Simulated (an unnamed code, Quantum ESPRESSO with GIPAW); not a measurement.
**KHF2: from the crystal structure to its NMR spectrum**

The task is to compute the NMR parameters of KHF2 site by site.

Calculated with Quantum ESPRESSO with GIPAW 8.0dev (patched build); DFT, LDA, plane-wave PAW (pslibrary 1.0.0 recipes), scalar-relativistic, GIPAW; a patched development version of the program.

## (1) The structure

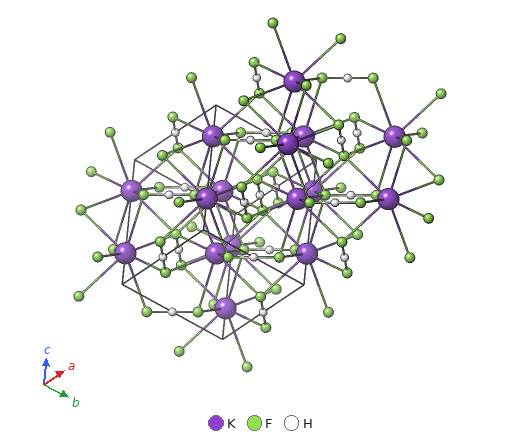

The cell as given, from a free direction (potassium purple, fluorine green, hydrogen white). 2×1×1 cells are drawn. This picture shows the conventional cell, with its axes. Some periodic images of atoms are drawn too.

The cell is an entry of the Crystallography Open Database; it need not be the form that is stable at ambient conditions.

A relaxation of the hydrogen atoms beforehand (unnamed code) moved none by more than 0.003 Å.

## (2) Self-consistent run

The shielding is a linear response of the occupied states, which this run provides. It is converged far beyond what an energy needs, since the response uses the wavefunctions themselves. No empty states are asked for: the response is solved without them. The mesh has a spacing of 0.40 Å⁻¹ at most. The PAW files were made with ld1.x from the pslibrary 1.0.0 recipes, with GIPAW reconstruction switched on (the recipe of F slightly mended, as the packaged one fails to give a sound file).

scf.in reads:

```
&control
  calculation = 'scf'
  prefix = 'x'
  outdir = './tmp/'
  pseudo_dir = './'
/
&system
  ibrav = 0
  nat = 8
  ntyp = 3
  ecutwfc = 55
  ecutrho = 330
  nbnd = 24
/
&electrons
  conv_thr = 1.0d-10
  mixing_beta = 0.7
  electron_maxstep = 100
/
ATOMIC_SPECIES
  K 39.098 K.lda-spn-kjpaw_psl.1.0.0-gipaw.UPF
  F 18.998 F.lda-n-kjpaw_psl.1.0.0-gipaw.UPF
  H 1.008 H.lda-kjpaw_psl.1.0.0-gipaw.UPF
CELL_PARAMETERS angstrom
  -2.83500000 2.83500000 3.40500000
  2.83500000 -2.83500000 3.40500000
  2.83500000 2.83500000 -3.40500000
ATOMIC_POSITIONS crystal
  K 0.75000000 0.75000000 0.00000000
  K 0.25000000 0.25000000 0.00000000
  F 0.85920000 0.64080000 0.50000000
  F 0.35920000 0.85920000 0.21840000
  F 0.14080000 0.35920000 0.50000000
  F 0.64080000 0.14080000 0.78160000
  H 0.00000000 0.50000000 0.50000000
  H 0.50000000 0.00000000 0.50000000
K_POINTS automatic
  4 4 4 0 0 0
```

Launch:

```sh
> mpirun -np 4 pw.x -nk 4 -in scf.in > scf.out
```

Log:

```text
using ibrav=0 with symmetry is DISCOURAGED, use correct ibrav instead

     bravais-lattice index     =            0
     lattice parameter (alat)  =       9.9401  a.u.
     unit-cell volume          =     738.7200 (a.u.)^3
     number of atoms/cell      =            8
     number of atomic types    =            3
     number of electrons       =        48.00
     number of Kohn-Sham states=           24
     kinetic-energy cutoff     =      55.0000  Ry
     charge density cutoff     =     330.0000  Ry
     scf convergence threshold =      1.0E-10
     mixing beta               =       0.7000
     number of iterations used =            8  plain     mixing
     Exchange-correlation= SLA-PZ-NOGX-NOGC
                           (   1   1   0   0   0   0   0)
[...]
K                 9.00    39.09800     K ( 1.00)
     F                 7.00    18.99800     F ( 1.00)
     H                 1.00     1.00800     H ( 1.00)

     16 Sym. Ops., with inversion, found ( 8 have fractional translation)
[...]
number of k points=    13
[...]
Dense  grid:    74781 G-vectors     FFT dimensions: (  60,  60,  60)

     Smooth grid:    40755 G-vectors     FFT dimensions: (  48,  48,  48)

     Check: negative core charge=   -0.000003

     Initial potential from superposition of free atoms

     starting charge      47.9687, renormalised to      48.0000
     Starting wfcs are   34 randomized atomic wfcs

     Self-consistent Calculation

     iteration #  1     ecut=    55.00 Ry     beta= 0.70
     Davidson diagonalization with overlap
     ethr =  1.00E-02,  avg # of iterations =  2.0

     total energy              =    -455.47795766 Ry
     estimated scf accuracy    <       0.63034209 Ry

     iteration #  2     ecut=    55.00 Ry     beta= 0.70
     Davidson diagonalization with overlap
     ethr =  1.31E-03,  avg # of iterations =  3.0

     total energy              =    -455.65619908 Ry
     estimated scf accuracy    <       0.65529990 Ry

     iteration #  3     ecut=    55.00 Ry     beta= 0.70
     Davidson diagonalization with overlap
     ethr =  1.31E-03,  avg # of iterations =  2.0

     total energy              =    -455.78167916 Ry
     estimated scf accuracy    <       0.00333086 Ry

[...]
total energy              =    -455.78405906 Ry
[...]
iteration # 11     ecut=    55.00 Ry     beta= 0.70
     Davidson diagonalization with overlap
     ethr =  6.19E-12,  avg # of iterations =  3.0

     total energy              =    -455.78405906 Ry
     estimated scf accuracy    <          2.7E-10 Ry

     iteration # 12     ecut=    55.00 Ry     beta= 0.70
     Davidson diagonalization with overlap
     ethr =  5.63E-13,  avg # of iterations =  3.0

     End of self-consistent calculation
     [one-electron energies left out]

!    total energy              =    -455.78405906 Ry
     total all-electron energy =     -3200.238620 Ry
     estimated scf accuracy    <          5.1E-11 Ry

     The total energy is the sum of the following terms:
     one-electron contribution =    -141.13596909 Ry
     hartree contribution      =      94.72378727 Ry
     xc contribution           =     -61.38526067 Ry
     ewald contribution        =    -202.14731554 Ry
     one-center paw contrib.   =    -145.83930103 Ry

     convergence has been achieved in  12 iterations
[...]
JOB DONE.
```

It converged in 12 cycles to an estimated accuracy of 5e-11 Ry, on 13 irreducible k-points.

## (3) Shieldings

A uniform field breaks periodicity, so gipaw.x applies it as a wave of small q and takes the limit. It solves for the first-order states, builds the induced current and gets the field at each nucleus by Biot–Savart; the PAW spheres add what the smooth waves miss near the nuclei. pawproj makes the reconstruction use the PAW data sets' own projectors.

nmr.in reads:

```
&inputgipaw
  job = 'nmr'
  prefix = 'x'
  tmp_dir = './tmp/'
  restart_mode = 'from_scratch'
  verbosity = 'low'
  q_gipaw = 0.01
  spline_ps = .true.
  conv_threshold = 1.0d-14
  use_nmr_macroscopic_shape = .false.
  pawproj(1) = .true.
  pawproj(2) = .true.
  pawproj(3) = .true.
/
```

Launch:

```sh
> mpirun -np 4 gipaw.x -in nmr.in > nmr.out
```

Log:

```text
[banner, memory and clock lines left out]
[a note of our patched build left out]

     Parallelizing q-star over 1 images

     IMPORTANT: XC functional enforced from input :
     Exchange-correlation= PZ
                           (   1   1   0   0   0   0   0)
     Any further DFT definition will be discarded
     Please, verify this is what you really want

     Check: negative core charge=   -0.000003
[...]
projs nearly linearly dependent: l=0  n1,n2= 1, 2  s=  0.99585942
[...]
projs nearly linearly dependent: l=0  n1,n2= 1, 2  s=  0.99970451
[...]
alpha_pv=     50.3534 eV

     spline_ps is .false., expect some extrapolation errors

     q-space interpolation up to    66.00 Rydberg

     GIPAW job: nmr
     NMR macroscopic correction: no
[...]
Computing the magnetic susceptibility     isolve=0    ethr=  0.1000E-13
     Starting from scratch
     k-point #    1 of    13      pool #  1
[...]
End of magnetic susceptibility calculation

     f-sum rule (1st term):
           -43.8293         -0.0000         -0.0000
             0.0000        -43.8293         -0.0000
            -0.0000         -0.0000        -43.7934

     f-sum rule (2nd term):
            -1.6500         -0.0000         -0.0000
            -0.0000         -1.6500         -0.0000
            -0.0000         -0.0000         -1.6862

     f-sum rule (should be   -45.4673):
           -45.4793         -0.0000         -0.0000
             0.0000        -45.4793         -0.0000
            -0.0000         -0.0000        -45.4796

[... susceptibilities left out ...]
     Contributions to the NMR chemical shifts: -------------------------------

     Macroscopic shape contribution in ppm:                    0.00
             0.0000          0.0000          0.0000
             0.0000          0.0000          0.0000
             0.0000          0.0000          0.0000

     Core contribution in ppm:

     Atom  1  K   pos: (  0.000000  0.000000  0.970992)  core sigma:        1190.95
     Atom  2  K   pos: (  0.000000  0.000000  0.323664)  core sigma:        1190.95
     Atom  3  F   pos: (  0.151773  0.387192  0.647328)  core sigma:         304.88
     Atom  4  F   pos: (  0.387192 -0.151773  0.647328)  core sigma:         304.88
     Atom  5  F   pos: (  0.387192  0.151773  0.000000)  core sigma:         304.88
     Atom  6  F   pos: (  0.151773  0.690737  0.000000)  core sigma:         304.88
     Atom  7  H   pos: (  0.538965  0.000000  0.000000)  core sigma:           0.00
     Atom  8  H   pos: (  0.000000  0.538965  0.000000)  core sigma:           0.00

     Bare contribution in ppm:

     Atom  1  K   pos: (  0.000000  0.000000  0.970992)  bare sigma:         120.19
[...]
Atom  2  K   pos: (  0.000000  0.000000  0.323664)  bare sigma:         120.19
[...]
Atom  3  F   pos: (  0.151773  0.387192  0.647328)  bare sigma:          91.26
[...]
Atom  4  F   pos: (  0.387192 -0.151773  0.647328)  bare sigma:          91.26
[...]
Atom  5  F   pos: (  0.387192  0.151773  0.000000)  bare sigma:          91.26
[...]
Atom  6  F   pos: (  0.151773  0.690737  0.000000)  bare sigma:          91.26
[...]
Atom  7  H   pos: (  0.538965  0.000000  0.000000)  bare sigma:           5.02
[...]
Atom  8  H   pos: (  0.000000  0.538965  0.000000)  bare sigma:           5.02
[...]
Diamagnetic contribution in ppm:

     Atom  1  K   pos: (  0.000000  0.000000  0.970992)  dia sigma:          -2.72
[...]
Atom  2  K   pos: (  0.000000  0.000000  0.323664)  dia sigma:          -2.72
[...]
Atom  3  F   pos: (  0.151773  0.387192  0.647328)  dia sigma:          43.96
[...]
Atom  4  F   pos: (  0.387192 -0.151773  0.647328)  dia sigma:          43.96
[...]
Atom  5  F   pos: (  0.387192  0.151773  0.000000)  dia sigma:          43.96
[...]
Atom  6  F   pos: (  0.151773  0.690737  0.000000)  dia sigma:          43.96
[...]
Atom  7  H   pos: (  0.538965  0.000000  0.000000)  dia sigma:           0.71
[...]
Atom  8  H   pos: (  0.000000  0.538965  0.000000)  dia sigma:           0.71
[...]
Paramagnetic contribution in ppm:

     Atom  1  K   pos: (  0.000000  0.000000  0.970992)  para sigma:        -219.93
[...]
Atom  2  K   pos: (  0.000000  0.000000  0.323664)  para sigma:        -219.93
[...]
Atom  3  F   pos: (  0.151773  0.387192  0.647328)  para sigma:         171.70
[...]
Atom  4  F   pos: (  0.387192 -0.151773  0.647328)  para sigma:         171.70
[...]
Atom  5  F   pos: (  0.387192  0.151773  0.000000)  para sigma:         171.70
[...]
Atom  6  F   pos: (  0.151773  0.690737  0.000000)  para sigma:         171.70
[...]
Atom  7  H   pos: (  0.538965  0.000000  0.000000)  para sigma:           0.00
[...]
Atom  8  H   pos: (  0.000000  0.538965  0.000000)  para sigma:           0.00
[...]
Paramagnetic US occ-occ contribution in ppm:

     Atom  1  K   pos: (  0.000000  0.000000  0.970992)  para_oo sigma:          -1.16
[...]
Atom  2  K   pos: (  0.000000  0.000000  0.323664)  para_oo sigma:          -1.16
[...]
Atom  3  F   pos: (  0.151773  0.387192  0.647328)  para_oo sigma:          -0.68
[...]
Atom  4  F   pos: (  0.387192 -0.151773  0.647328)  para_oo sigma:          -0.68
[...]
Atom  5  F   pos: (  0.387192  0.151773  0.000000)  para_oo sigma:          -0.68
[...]
Atom  6  F   pos: (  0.151773  0.690737  0.000000)  para_oo sigma:          -0.68
[...]
Atom  7  H   pos: (  0.538965  0.000000  0.000000)  para_oo sigma:           0.00
[...]
Atom  8  H   pos: (  0.000000  0.538965  0.000000)  para_oo sigma:           0.00
[...]
Paramagnetic US L_R Q_R contribution in ppm:

     Atom  1  K   pos: (  0.000000  0.000000  0.970992)  para_lq sigma:          97.75
[...]
Atom  2  K   pos: (  0.000000  0.000000  0.323664)  para_lq sigma:          97.75
[...]
Atom  3  F   pos: (  0.151773  0.387192  0.647328)  para_lq sigma:        -313.82
[...]
Atom  4  F   pos: (  0.387192 -0.151773  0.647328)  para_lq sigma:        -313.82
[...]
Atom  5  F   pos: (  0.387192  0.151773  0.000000)  para_lq sigma:        -313.82
[...]
Atom  6  F   pos: (  0.151773  0.690737  0.000000)  para_lq sigma:        -313.82
[...]
Atom  7  H   pos: (  0.538965  0.000000  0.000000)  para_lq sigma:           0.00
[...]
Atom  8  H   pos: (  0.000000  0.538965  0.000000)  para_lq sigma:           0.00
[...]
Total NMR chemical shifts in ppm: ---------------------------------------
     (adopting the Simpson convention for anisotropy and asymmetry)-----------

     Atom  1  K   pos: (  0.000000  0.000000  0.970992)  Total sigma:        1185.08
          1179.5120         -0.0000         -0.0000
            -0.0000       1179.5120         -0.0000
            -0.0000         -0.0000       1196.2178

     K       1    anisotropy:     16.71    eta:    0.0000
[...]
Atom  2  K   pos: (  0.000000  0.000000  0.323664)  Total sigma:        1185.08
[... its tensor is left out ...]
     Atom  3  F   pos: (  0.151773  0.387192  0.647328)  Total sigma:         297.28
           313.2828        -35.4801         -0.0000
           -35.4801        313.2828          0.0000
            -0.0000          0.0000        265.2813

     F       3    anisotropy:     77.22    eta:    0.2432
[...]
Atom  4  F   pos: (  0.387192 -0.151773  0.647328)  Total sigma:         297.28
[... its tensor is left out ...]
     Atom  5  F   pos: (  0.387192  0.151773  0.000000)  Total sigma:         297.28
[... its tensor is left out ...]
     Atom  6  F   pos: (  0.151773  0.690737  0.000000)  Total sigma:         297.28
[... its tensor is left out ...]
     Atom  7  H   pos: (  0.538965  0.000000  0.000000)  Total sigma:           5.73
            14.1964        -23.6226         -0.0000
           -23.6226         14.1964          0.0000
             0.0000         -0.0000        -11.2160

     H       7    anisotropy:     48.14    eta:    0.0558
[...]
Atom  8  H   pos: (  0.000000  0.538965  0.000000)  Total sigma:           5.73
[... its tensor is left out ...]
```

The f-sum rule is met to 0.012 of 45.5 (0.03 %). Converged shieldings require that this miss be small, but a small miss does not prove them.

From the symmetric part of each tensor, with principal values σ11 ≤ σ22 ≤ σ33: σ_iso is their mean, the span is σ33 − σ11 and the skew 3(σ_iso − σ22)/span. (gipaw.x prints an anisotropy in another convention.)

```tsv
site	atom no.	atoms in cell	σ_iso (ppm)	span (ppm)	skew
K	1	2	1185.1	16.7	1.00
F	3	4	297.3	83.5	0.70
H	7	2	5.73	49.04	0.93
```

The macroscopic shape term is switched off. For a spherical sample the valence susceptibility of this run would add about 8 ppm to every site, a rough estimate, since the susceptibility converges slowly and lacks part of the PAW terms. Differences within the crystal don't depend on it, but shieldings of different compounds can't be compared to better than a few ppm without it.

An axis of order three or more runs through K, so two principal values coincide and the skew is ±1. In this run the largest span is that of F (site symmetry m2m), with principal values 265.3, 277.8 and 348.8 ppm. On F the most shielded direction lies along its short bond to H: a field along the bond can't mix the bonding orbital with those across it, so the paramagnetic term is smallest there.

How the isotropic values are made up (ppm). The core part is that of the free atom's core; bare is the current of the smooth valence states; the last two are what the PAW spheres add to the diamagnetic and the paramagnetic current:

```tsv
site	core	bare	reconstruction, dia	reconstruction, para
K	1191.0	120.2	-2.7	-123.3
F	304.9	91.3	44.0	-142.8
H	0.0	5.0	0.7	0.0
```

## (4) Quadrupolar couplings

2H and 39K have a quadrupole moment, which couples to the field gradient and broadens the lines. The gradient is a property of the ground-state density and needs no response; it is taken from a second code that counts the whole PAW charge. C_Q = eQV_zz/h, with Q = 0.00285783 barn for 2H, 0.0603 barn for 39K.

This step: DFT, LDA, plane-wave PAW, default files (PAW set soft_2), scalar-relativistic, field gradients (unnamed code), on the same atoms.

input.yaml reads:

```yaml
crystal:
  lattice:
    - [-2.835, 2.835, 3.405]
    - [2.835, -2.835, 3.405]
    - [2.835, 2.835, -3.405]
  atoms:
    - { symbol: K, position: [0.75, 0.75, 0.0] }
    - { symbol: K, position: [0.25, 0.25, 0.0] }
    - { symbol: F, position: [0.8592, 0.6408, 0.5] }
    - { symbol: F, position: [0.3592, 0.8592, 0.2184] }
    - { symbol: F, position: [0.1408, 0.3592, 0.5] }
    - { symbol: F, position: [0.6408, 0.1408, 0.7816] }
    - { symbol: H, position: [0.0, 0.5, 0.5] }
    - { symbol: H, position: [0.5, 0.0, 0.5] }
kpoints:
  mp_grid: { grid: [4, 4, 4] }
scf:
  occupations: { method: fixed }
hamiltonian:
  xc: lda
output:
  forces: false
  stress: false
  efg: { quadrupole_moments_barn: { K: 0.0603, H: 0.00285783 } }
```

Launch:

```sh
> dft run input.yaml --threads 4 --pin off --max-ram 8192MiB --backend cpu --events-out ev --progress --plain --runs-dir out
```

Log:

```text
[... set-up, SCF cycles and energies left out ...]
--- PAW observables at the nuclei: V_zz in 10²¹ V/m², potentials from the cell's mean, atoms counted from 1 ---
  atom   1  K  V_zz =    +0.152219   η = 0.0000   by run symmetry: allowed   C_q = +0.2219 MHz
  atom   2  K  V_zz =    +0.152219   η = 0.0000   by run symmetry: allowed   C_q = +0.2219 MHz
  atom   3  F  V_zz =    +8.778474   η = 0.0372   by run symmetry: allowed
  atom   4  F  V_zz =    +8.778474   η = 0.0372   by run symmetry: allowed
  atom   5  F  V_zz =    +8.778474   η = 0.0372   by run symmetry: allowed
  atom   6  F  V_zz =    +8.778474   η = 0.0372   by run symmetry: allowed
  atom   7  H  V_zz =    +1.212907   η = 0.0179   by run symmetry: allowed   C_q = +0.0838 MHz
  atom   8  H  V_zz =    +1.212907   η = 0.0179   by run symmetry: allowed   C_q = +0.0838 MHz
[the lines on potentials at the nuclei are left out]
```

Elapsed: 0.76 s, on 4 threads; peak memory 0.36 GiB.

The same from gipaw.x, job efg, which warns that it leaves out the neighbours' augmentation charge. V_zz in 10²¹ V/m²:

```tsv
site	unnamed code	gipaw.x	η_Q, first	η_Q, second
K	0.152	0.131	0.00	0.00
F	8.778	9.283	0.04	0.04
H	1.213	4.978	0.02	0.01
```

Among gradients over 0.05 the ratio is farthest from one on H, by 310 %; the first column is used below.

Among nuclei of half-integer spin the second-order effect is largest for 39K on K (spin 3/2, C_Q 0.22 MHz): at 9.4 T it moves the centre of gravity of the MAS line by -3.5 ppm from δ_iso, and by a quarter of that at twice the field, by δ_Q = −(3/40)(C_Q/ν0)²(1 + η²/3)[I(I+1) − 3/4]/[I²(2I−1)²] × 10⁶ ppm with ν0 = 18.7 MHz.

(Continued in part 2 of 2.)

[Banner, clock, file and message-heading lines were taken out of the pw.x and gipaw.x logs.]

[Logs are printed without paths, hosts, clocks, repeated set-up lines and the standing remarks that a program may print on its own settings, such as how far it seeks lower states.]

[Hosts, paths, dates, database ids (printed as entryN), source tags and the programs' standing remarks are cut or masked in the printed files.]

[Where no reference line passes its bar on scatter, no shift is given, so a measured shift of this compound may stand uncompared.]
